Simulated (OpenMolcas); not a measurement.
# Mn²⁺: multiconfigurational calculation

Mn²⁺, among 4 point charges of −2.5 e at 2.08 Å, tetrahedron (Td), whose field is part of the energies. Computed at this level: state-averaged SS-CASPT2, IPEA shift 0.25, imaginary shift 0.1 hartree, closed shells 3s 3p correlated, active space 5 electrons in the shell 3d, basis ANO-RCC-VDZP, DKH2 scalar Hamiltonian, spin-orbit coupling by RASSI with atomic mean-field integrals (OpenMolcas).

### Results in brief

- outcome: converged
- energy of the lowest spin-free term: −1162.02113 hartree
- energy of the lowest spin-orbit level: −1162.02121 hartree
- CASPT2 correlation energy: −0.3134 hartree
- largest spread among components of a term: 141.6 cm⁻¹
- lowest reference weight: 0.925
- hardware: 1 thread of Arm Neoverse V1, 24 GiB of memory available, shared host
- wall time: 10 s

### Notes

The components of ⁴T1, which symmetry makes degenerate, are split by 142 cm⁻¹ in CASPT2, and those of 8 more by over 50 cm⁻¹. This is an artefact; the levels of such states rest on averages and are uncertain by about as much. To bear in mind: point charges lack covalency, field too small at true ligand charges.

### The input
```
&GATEWAY
Coord
1

Mn 0.0 0.0 0.0
Basis=ANO-RCC-VDZP
Group=NoSym
NoMove
AngMom=0.0 0.0 0.0
AMFI
XField
4 Angstrom 0
1.200889 1.200889 1.200889 -2.500000
1.200889 -1.200889 -1.200889 -2.500000
-1.200889 1.200889 -1.200889 -2.500000
-1.200889 -1.200889 1.200889 -2.500000
&SEWARD
&RASSCF
FileOrb=start.orb
Symmetry=1
Spin=6
nActEl=5 0 0
Inactive=9
Ras2=5
CIRoot=1 1 1
SDav=1
CIMx=300
Iter=120 100
PrWF=0.3
OrbListing=Nothing
MaxOrb=0
>>> COPY $Project.JobIph JOB001
&RASSCF
FileOrb=start.orb
Symmetry=1
Spin=4
nActEl=5 0 0
Inactive=9
Ras2=5
CIRoot=24 24 1
SDav=24
CIMx=300
Iter=120 100
PrWF=0.3
OrbListing=Nothing
MaxOrb=0
>>> COPY $Project.JobIph JOB002
&RASSCF
FileOrb=start.orb
Symmetry=1
Spin=2
nActEl=5 0 0
Inactive=9
Ras2=5
CIRoot=75 75 1
SDav=75
CIMx=300
Iter=120 100
PrWF=0.3
OrbListing=Nothing
MaxOrb=0
>>> COPY $Project.JobIph JOB003
&RASSI
NrOfJobIphs=3 1 24 75
1
1 2 3 4 5 6 7 8 9 10 11 12 13 14 15 16 17 18 19 20 21 22 23 24
1 2 3 4 5 6 7 8 9 10 11 12 13 14 15 16 17 18 19 20 21 22 23 24 25 26 27
28 29 30 31 32 33 34 35 36 37 38 39 40 41 42 43 44 45 46 47 48 49 50 51
52 53 54 55 56 57 58 59 60 61 62 63 64 65 66 67 68 69 70 71 72 73 74 75
IphNames
JOB001
JOB002
JOB003
EJob
SpinOrbit
DIPRint=1.0
SOCoupling=1000.0
Subsets=2
Property=9
'ANGMOM' 1 'ANGMOM' 2 'ANGMOM' 3 'MLTPL  1' 1 'MLTPL  1' 2 'MLTPL  1' 3
'AMFI' 1 'AMFI' 2 'AMFI' 3
SOProperty=3
'ANGMOM' 1 'ANGMOM' 2 'ANGMOM' 3
>>> COPY JOB001 $Project.JobIph
&CASPT2
Multistate=1 1
Frozen=5
IPEA=0.25
Imaginary=0.1
MaxIter=60
WThr=0.0 0.3 0.05
PrWF=0.5
NoMix
>>> COPY JOB002 $Project.JobIph
&CASPT2
Multistate=24 1 2 3 4 5 6 7 8 9 10 11 12 13 14 15 16 17 18 19 20 21 22
23 24
NoMult
Frozen=5
IPEA=0.25
Imaginary=0.1
MaxIter=60
WThr=0.0 0.3 0.05
PrWF=0.5
NoMix
>>> COPY JOB003 $Project.JobIph
&CASPT2
Multistate=75 1 2 3 4 5 6 7 8 9 10 11 12 13 14 15 16 17 18 19 20 21 22
23 24 25 26 27 28 29 30 31 32 33 34 35 36 37 38 39 40 41 42 43 44 45 46
47 48 49 50 51 52 53 54 55 56 57 58 59 60 61 62 63 64 65 66 67 68 69 70
71 72 73 74 75
NoMult
Frozen=5
IPEA=0.25
Imaginary=0.1
MaxIter=60
WThr=0.0 0.3 0.05
PrWF=0.5
NoMix
```

The file start.orb holds starting orbitals from an earlier step. A driver script formed the levels outside the program, from RASSI's spin-orbit matrix and the CASPT2 energies (for multi-state variants, the effective Hamiltonian), averaged over the components of each term or state. The log and the time are those of the CASPT2 step.

Run as:
```bash
OMP_NUM_THREADS=1 MOLCAS_MEM=1689 MOLCAS_PROJECT=a pymolcas a.inp > a.log  # once for each step of the input, in one work folder
```

### Output (extracts)
```
--- CASPT2 ---
Orbital specifications:
      -----------------------

      Symmetry species                           1
                                                 a
      Frozen orbitals                            5
      Inactive orbitals                          4
      Active orbitals                            5
      Secondary orbitals                        20
      Deleted orbitals                           0
      Number of basis functions                 34
Type of calculation                        SS-CASPT2
      Fock operator                              state-specific
      IPEA shift                                 0.25
      Real shift                                 0.00
      Imaginary shift                            0.10
      The input orbitals will be transformed to quasi-canonical
Reference energy:       -1161.7077358704
      E2 (Non-variational):      -0.3131637197
      Shift correction:          -0.0002288783
      E2 (Variational):          -0.3133925979
      Total energy:           -1162.0211284684
      Residual norm:              0.0000003831
      Reference weight:           0.94107
      Contributions to the CASPT2 correlation energy
      Active & Virtual Only:         -0.0715602591
      One Inactive Excited:          -0.1524284886
      Two Inactive Excited:          -0.0891749720
::    CASPT2 Root  1     Total energy:  -1162.02112847
--- CASPT2 ---
Orbital specifications:
      -----------------------

      Symmetry species                           1
                                                 a
      Frozen orbitals                            5
      Inactive orbitals                          4
      Active orbitals                            5
      Secondary orbitals                        20
      Deleted orbitals                           0
      Number of basis functions                 34
Type of calculation                        SS-CASPT2
      Fock operator                              state-specific
      IPEA shift                                 0.25
      Real shift                                 0.00
      Imaginary shift                            0.10
      The input orbitals will be transformed to quasi-canonical
Reference energy:       -1161.5669581350
      E2 (Non-variational):      -0.3272907550
      Shift correction:          -0.0003810837
      E2 (Variational):          -0.3276718387
      Total energy:           -1161.8946299737
      Residual norm:              0.0000004271
      Reference weight:           0.93557
      Contributions to the CASPT2 correlation energy
      Active & Virtual Only:         -0.0782992552
      One Inactive Excited:          -0.1592279394
      Two Inactive Excited:          -0.0897635604
Reference energy:       -1161.5669581350
      E2 (Non-variational):      -0.3278969872
      Shift correction:          -0.0003382799
      E2 (Variational):          -0.3282352672
      Total energy:           -1161.8951934021
      Residual norm:              0.0000002511
      Reference weight:           0.93564
      Contributions to the CASPT2 correlation energy
      Active & Virtual Only:         -0.0786576922
      One Inactive Excited:          -0.1594168421
      Two Inactive Excited:          -0.0898224529
::    CASPT2 Root  1     Total energy:  -1161.89462997
::    CASPT2 Root  2     Total energy:  -1161.89519340
::    CASPT2 Root  3     Total energy:  -1161.89495516
::    CASPT2 Root  4     Total energy:  -1161.89435756
::    CASPT2 Root  5     Total energy:  -1161.89438291
::    CASPT2 Root  6     Total energy:  -1161.89443811
::    CASPT2 Root  7     Total energy:  -1161.89285504
::    CASPT2 Root  8     Total energy:  -1161.89404792
::    CASPT2 Root  9     Total energy:  -1161.89414599
::    CASPT2 Root 10     Total energy:  -1161.87874398
::    CASPT2 Root 11     Total energy:  -1161.87872709
::    CASPT2 Root 12     Total energy:  -1161.87883663
::    CASPT2 Root 13     Total energy:  -1161.86861824
::    CASPT2 Root 14     Total energy:  -1161.86876402
::    CASPT2 Root 15     Total energy:  -1161.86874864
::    CASPT2 Root 16     Total energy:  -1161.86832201
::    CASPT2 Root 17     Total energy:  -1161.86828834
::    CASPT2 Root 18     Total energy:  -1161.81401762
::    CASPT2 Root 19     Total energy:  -1161.81461568
::    CASPT2 Root 20     Total energy:  -1161.81397030
::    CASPT2 Root 21     Total energy:  -1161.81336931
::    CASPT2 Root 22     Total energy:  -1161.81230870
::    CASPT2 Root 23     Total energy:  -1161.81273400
::    CASPT2 Root 24     Total energy:  -1161.81235723
--- CASPT2 ---
Orbital specifications:
      -----------------------

      Symmetry species                           1
                                                 a
      Frozen orbitals                            5
      Inactive orbitals                          4
      Active orbitals                            5
      Secondary orbitals                        20
      Deleted orbitals                           0
      Number of basis functions                 34
Type of calculation                        SS-CASPT2
      Fock operator                              state-specific
      IPEA shift                                 0.25
      Real shift                                 0.00
      Imaginary shift                            0.10
      The input orbitals will be transformed to quasi-canonical
Reference energy:       -1161.5070894188
      E2 (Non-variational):      -0.3282513173
      Shift correction:          -0.0003761023
      E2 (Variational):          -0.3286274196
      Total energy:           -1161.8357168384
      Residual norm:              0.0000008302
      Reference weight:           0.93573
      Contributions to the CASPT2 correlation energy
      Active & Virtual Only:         -0.0768591585
      One Inactive Excited:          -0.1674140111
      Two Inactive Excited:          -0.0839781477
Reference energy:       -1161.5070894188
      E2 (Non-variational):      -0.3284259265
      Shift correction:          -0.0003816881
      E2 (Variational):          -0.3288076146
      Total energy:           -1161.8358970333
      Residual norm:              0.0000008802
      Reference weight:           0.93561
      Contributions to the CASPT2 correlation energy
      Active & Virtual Only:         -0.0769542172
      One Inactive Excited:          -0.1674706628
      Two Inactive Excited:          -0.0840010465
::    CASPT2 Root  1     Total energy:  -1161.83571684
::    CASPT2 Root  2     Total energy:  -1161.83589703
::    CASPT2 Root  3     Total energy:  -1161.83587388
::    CASPT2 Root  4     Total energy:  -1161.83606139
::    CASPT2 Root  5     Total energy:  -1161.83634805
::    CASPT2 Root  6     Total energy:  -1161.83629257
::    CASPT2 Root  7     Total energy:  -1161.83641982
::    CASPT2 Root  8     Total energy:  -1161.83646358
::    CASPT2 Root  9     Total energy:  -1161.83614127
::    CASPT2 Root 10     Total energy:  -1161.83672128
::    CASPT2 Root 11     Total energy:  -1161.83572520
::    CASPT2 Root 12     Total energy:  -1161.83562342
::    CASPT2 Root 13     Total energy:  -1161.83513981
::    CASPT2 Root 14     Total energy:  -1161.82531832
::    CASPT2 Root 15     Total energy:  -1161.82554231
::    CASPT2 Root 16     Total energy:  -1161.82540810
::    CASPT2 Root 17     Total energy:  -1161.82527903
::    CASPT2 Root 18     Total energy:  -1161.82534468
::    CASPT2 Root 19     Total energy:  -1161.81899519
::    CASPT2 Root 20     Total energy:  -1161.81997160
::    CASPT2 Root 21     Total energy:  -1161.81984618
::    CASPT2 Root 22     Total energy:  -1161.81992696
::    CASPT2 Root 23     Total energy:  -1161.81552375
::    CASPT2 Root 24     Total energy:  -1161.81557765
::    CASPT2 Root 25     Total energy:  -1161.81561085
::    CASPT2 Root 26     Total energy:  -1161.80026274
::    CASPT2 Root 27     Total energy:  -1161.80020401
::    CASPT2 Root 28     Total energy:  -1161.80022099
::    CASPT2 Root 29     Total energy:  -1161.79924358
::    CASPT2 Root 30     Total energy:  -1161.79935814
```

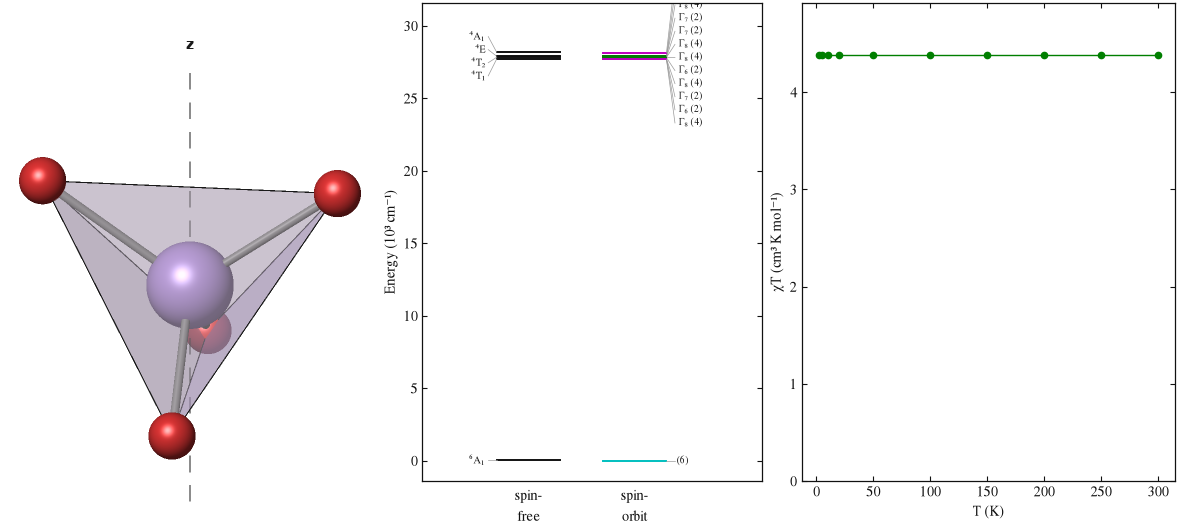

Mn²⁺ (3d⁵) among 4 point charges of −2.5 e at 2.08 Å, arranged as: tetrahedron (Td), with its levels and susceptibility. Labels give the representation in O, Td, D4 or D3 as the site allows (double group for half-integer spin) where it could be assigned and, in brackets, the degeneracy; spin-free states, where drawn, share the zero of the spin-orbit levels. Powder susceptibility by Van Vleck's formula. The ground level is 6-fold degenerate, 100 % from states of spin multiplicity 6. The next level lies at 27,700 cm⁻¹ (Γ₈). The lowest spin-free state is ⁶A₁, from the free-ion S term. χT is 4.39 cm³ K mol⁻¹ at 2 K and 4.39 at 300 K, an effective moment of 5.92 μB.
